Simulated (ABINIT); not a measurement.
## CdF: optical-spectrum calculation (part 1 of 2)

The run: optical-spectrum calculation of CdF (Fm-3m, 2 atoms in the cell). Method and program: Kohn-Sham DFT of a periodic cell, PBEsol, PseudoDojo NC SR PBEsol v0.4.1 standard, no spin polarisation (ABINIT 10.8.3).

The structure was made by swapping elements on the sites of another compound; it need not be a known phase.

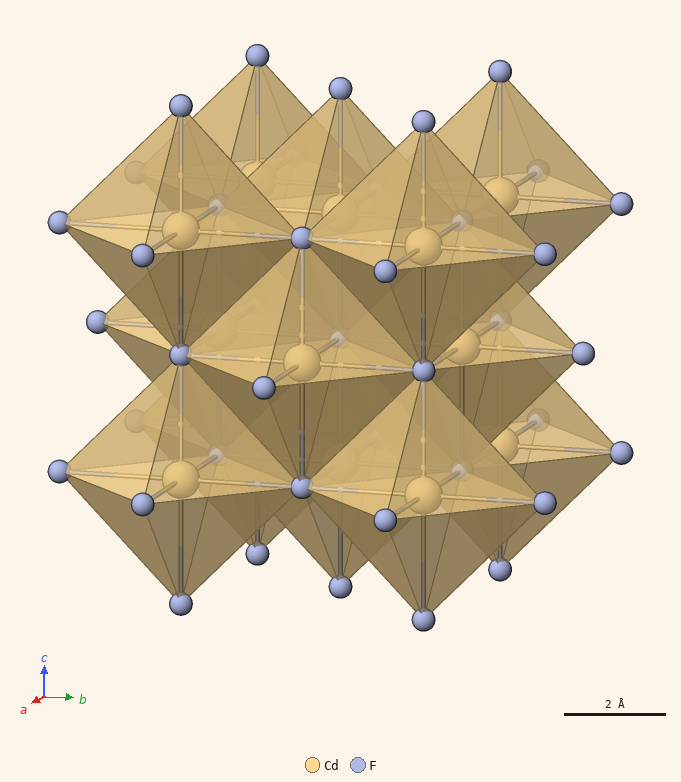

Fig. 1: The structure (polyhedral view of the cell 4 times as large as that of the calculation, set on its symmetry axes, seen slightly off an axis; polyhedra are completed across the faces of the cell). An atom can appear more than once, as a periodic image.

The input:
```
# Datasets
ndtset 3

# Pseudopotentials
pp_dirpath "./"
pseudos "Cd.upf, F.upf"

# Structure
structure "poscar:POSCAR"
natom 2

# Plane-wave basis
ecut 47.0

# k points
ngkpt 6 6 6
nshiftk 4
shiftk
     0.5000000000     0.5000000000     0.5000000000
     0.5000000000     0.0000000000     0.0000000000
     0.0000000000     0.5000000000     0.0000000000
     0.0000000000     0.0000000000     0.5000000000
istwfk *1

# Exchange and correlation
ixc -116133

# Bands and occupations
occopt 3
tsmear 0.00183747

# SCF cycle
nstep 80
diemix 0.5

# Output
iomode 3
prteig 0
prtebands 0

# Dataset 1: ground state
nband1 18
tolvrs1 1.0e-12
prtden1 1
prtwf1 0
kptopt1 1

# Dataset 2: empty bands at fixed density
iscf2 -3
getden2 1
nband2 26
nbdbuf2 4
tolwfr2 1.0e-12
nstep2 120
prtden2 0
kptopt2 1

# Dataset 3: wave functions and velocity matrix elements in the full zone
optdriver3 8
wfk_task3 "wfk_optics_fullbz"
getwfk3 2
nband3 22
kptopt3 1
prtevk3 1
inclvkb3 2
```

File POSCAR:
```
CdF
1.0
    0.0000000000      2.5312012400      2.5312012400
    2.5312012400      0.0000000000      2.5312012400
    2.5312012400      2.5312012400      0.0000000000
Cd F
1 1
Direct
    0.0000000000      0.0000000000      0.0000000000  Cd
    0.5000000000      0.5000000000      0.5000000000  F
```

File optic.abi:
```
&FILES
 ddkfile_1 = 'runo_DS3_1_EVK.nc',
 ddkfile_2 = 'runo_DS3_2_EVK.nc',
 ddkfile_3 = 'runo_DS3_3_EVK.nc',
 wfkfile = 'runo_DS3_WFK.nc'
/
&PARAMETERS
 broadening = 0.005512,
 domega = 0.002,
 maxomega = 0.8,
 scissor = 0.000000,
 tolerance = 0.002
/
&COMPUTATIONS
 num_lin_comp = 1,
 lin_comp = 11,
 num_nonlin_comp = 0
/
```

Launched with:
```bash
abinit run.abi > log 2>&1
optic optic.abi > optic.log 2>&1
```

What the program printed:
```
.Version 10.8.3 of ABINIT
 DATASET    1 : space group Fm -3 m (#225); Bravais cF (face-center cubic)
================================================================================
 Values of the parameters that define the memory need for DATASET  1.
     intxc =       0    ionmov =       0      iscf =       7    lmnmax =       6
     lnmax =       6     mgfft =      45  mpssoang =       3    mqgrid =    3001
     natom =       2  nloc_mem =       1    nspden =       1   nspinor =       1
    nsppol =       1      nsym =      48    n1xccc =    2501    ntypat =       2
    occopt =       3   xclevel =       2
       mpw =        3387          nfft =       91125          nkpt =          28
================================================================================
================================================================================

 DATASET    2 : space group Fm -3 m (#225); Bravais cF (face-center cubic)
================================================================================
 Values of the parameters that define the memory need for DATASET  2.
     intxc =       0    ionmov =       0      iscf =      -3    lmnmax =       6
     lnmax =       6     mgfft =      45  mpssoang =       3    mqgrid =    3001
     natom =       2  nloc_mem =       1    nspden =       1   nspinor =       1
    nsppol =       1      nsym =      48    n1xccc =    2501    ntypat =       2
    occopt =       3   xclevel =       2
       mpw =        3387          nfft =       91125          nkpt =          28
================================================================================
================================================================================

 DATASET    3 : space group Fm -3 m (#225); Bravais cF (face-center cubic)
================================================================================
 Values of the parameters that define the memory need for DATASET  3.
     intxc =       0    ionmov =       0      iscf =       7    lmnmax =       6
     lnmax =       6     mgfft =      45  mpssoang =       3    mqgrid =    3001
     natom =       2  nloc_mem =       1    nspden =       1   nspinor =       1
    nsppol =       1      nsym =      48    n1xccc =    2501    ntypat =       2
    occopt =       3   xclevel =       2
       mpw =        3387          nfft =       91125          nkpt =          28
================================================================================
================================================================================

--------------------------------------------------------------------------------
------------- Echo of variables that govern the present computation ------------
--------------------------------------------------------------------------------
 -outvars: echo values of preprocessed input variables --------
            acell      1.0000000000E+00  1.0000000000E+00  1.0000000000E+00 Bohr
              amu      1.12411000E+02  1.89984032E+01
           diemix      5.00000000E-01
             ecut      4.70000000E+01 Hartree
           getden1          0
           getden2          1
           getden3          0
           getwfk1          0
           getwfk2          0
           getwfk3          2
             iscf1          7
             iscf2         -3
             iscf3          7
              ixc     -116133
           jdtset        1    2    3
         kptrlatt        6   -6    6     -6    6    6     -6   -6    6
          kptrlen      5.73993254E+01
            natom           2
            nband1         18
            nband2         26
            nband3         22
           nbdbuf1          0
           nbdbuf2          4
           nbdbuf3          0
           ndtset           3
            ngfft          45      45      45
             nkpt          28
            nstep1         80
            nstep2        120
            nstep3         80
             nsym          48
           ntypat           2
           occopt           3
        optdriver1          0
        optdriver2          0
        optdriver3          8
           prtden1          1
           prtden2          0
           prtden3          1
        prtebands           0
           prteig           0
           prtevk1          0
           prtevk2          0
           prtevk3          1
            prtwf1          0
            prtwf2          1
            prtwf3          1
            rprim      0.0000000000E+00  4.7832771132E+00  4.7832771132E+00
                       4.7832771132E+00  0.0000000000E+00  4.7832771132E+00
                       4.7832771132E+00  4.7832771132E+00  0.0000000000E+00
           shiftk      5.00000000E-01  5.00000000E-01  5.00000000E-01
          spgroup         225
           tolvrs1     1.00000000E-12
           tolvrs2     0.00000000E+00
           tolvrs3     0.00000000E+00
           tolwfr1     0.00000000E+00
           tolwfr2     1.00000000E-12
           tolwfr3     0.00000000E+00
           tsmear      1.83747000E-03 Hartree
            typat      1  2
         wfk_task1          0
         wfk_task2          0
         wfk_task3          7
           xangst      0.0000000000E+00  0.0000000000E+00  0.0000000000E+00
                       2.5312012400E+00  2.5312012400E+00  2.5312012400E+00
            xcart      0.0000000000E+00  0.0000000000E+00  0.0000000000E+00
                       4.7832771132E+00  4.7832771132E+00  4.7832771132E+00
             xred      0.0000000000E+00  0.0000000000E+00  0.0000000000E+00
                       5.0000000000E-01  5.0000000000E-01  5.0000000000E-01
            znucl       48.00000    9.00000

================================================================================

 chkinp: Checking input parameters for consistency, jdtset=   1.

 chkinp: Checking input parameters for consistency, jdtset=   2.

 chkinp: Checking input parameters for consistency, jdtset=   3.

================================================================================
== DATASET  1 ==================================================================

--- !DatasetInfo
iteration_state: {dtset: 1, }
dimensions: {natom: 2, nkpt: 28, mband: 18, nsppol: 1, nspinor: 1, nspden: 1, mpw: 3387, }
cutoff_energies: {ecut:  47.0, pawecutdg:  -1.0, }
electrons: {nelect:   2.70000000E+01, charge:   0.00000000E+00, occopt:   3.00000000E+00, tsmear:   1.83747000E-03, }
meta: {optdriver: 0, ionmov: 0, optcell: 0, iscf: 7, paral_kgb: 0, }
...

 Real(R)+Recip(G) space primitive vectors, cartesian coordinates (Bohr,Bohr^-1):
 R(1)=  0.0000000  4.7832771  4.7832771  G(1)= -0.1045308  0.1045308  0.1045308
 R(2)=  4.7832771  0.0000000  4.7832771  G(2)=  0.1045308 -0.1045308  0.1045308
 R(3)=  4.7832771  4.7832771  0.0000000  G(3)=  0.1045308  0.1045308 -0.1045308
 Unit cell volume ucvol=  2.1888027E+02 bohr^3
 Angles (23,13,12)=  6.00000000E+01  6.00000000E+01  6.00000000E+01 degrees

 getcut: wavevector=  0.0000  0.0000  0.0000  ngfft=  45  45  45
         ecut(hartree)=     47.000   => boxcut(ratio)=   2.10765

--- Pseudopotential description ------------------------------------------------
- pspini: atom type   1  psp file is ./Cd.upf
  48.00000  20.00000  180301                  znucl, zion, pspdat
12 -116133 2 -1 1368                          pspcod,pspxc,lmax,lloc,mmax
     nproj     2     2     2

- pspini: atom type   2  psp file is ./F.upf
   9.00000   7.00000  180301                  znucl, zion, pspdat
12 -116133 2 -1 832                           pspcod,pspxc,lmax,lloc,mmax
     nproj     2     2     1

   7.60469401E+02                                ecore*ucvol(ha*bohr**3)
--------------------------------------------------------------------------------

================================================================================

--- !BeginCycle
iteration_state: {dtset: 1, }
solver: {iscf: 7, nstep: 80, nline: 4, wfoptalg: 0, }
tolerances: {tolvrs: 1.00E-12, }
...

     iter   Etot(hartree)      deltaE(h)  residm     vres2
 ETOT  1  -198.56677854875    -1.986E+02 5.626E+00 1.818E+03
 ETOT  2  -199.70366230507    -1.137E+00 2.609E-01 4.252E+02
 ETOT  3  -199.75790891094    -5.425E-02 5.205E-03 7.233E+01
 ETOT  4  -199.76826474909    -1.036E-02 3.267E-03 5.597E+00
 ETOT  5  -199.76921841282    -9.537E-04 1.801E-04 3.832E-01
 ETOT  6  -199.76925339619    -3.498E-05 1.761E-04 4.613E-03
 ETOT  7  -199.76925247573     9.205E-07 2.968E-05 7.485E-03
 ETOT  8  -199.76925379454    -1.319E-06 7.219E-05 2.110E-05
 ETOT  9  -199.76925379663    -2.081E-09 8.347E-06 9.020E-06
 ETOT 10  -199.76925379828    -1.651E-09 1.001E-05 1.927E-08
 ETOT 11  -199.76925379828    -3.752E-12 5.078E-06 1.407E-10
 ETOT 12  -199.76925379827     7.162E-12 5.352E-06 2.868E-11
 ETOT 13  -199.76925379827     6.111E-12 3.415E-06 4.418E-13

 At SCF step   13       vres2   =  4.42E-13 < tolvrs=  1.00E-12 =>converged.

 Cartesian components of stress tensor (hartree/bohr^3)
  sigma(1 1)=  1.82443359E-05  sigma(3 2)=  0.00000000E+00
  sigma(2 2)=  1.82443359E-05  sigma(3 1)=  0.00000000E+00
  sigma(3 3)=  1.82443359E-05  sigma(2 1)=  0.00000000E+00
```

The ABINIT run behind this (2 atoms in its input) needed 2.3 min (wall time) on one thread of Intel Xeon 6975P-C (Granite Rapids). The host was shared, so the time is rough.
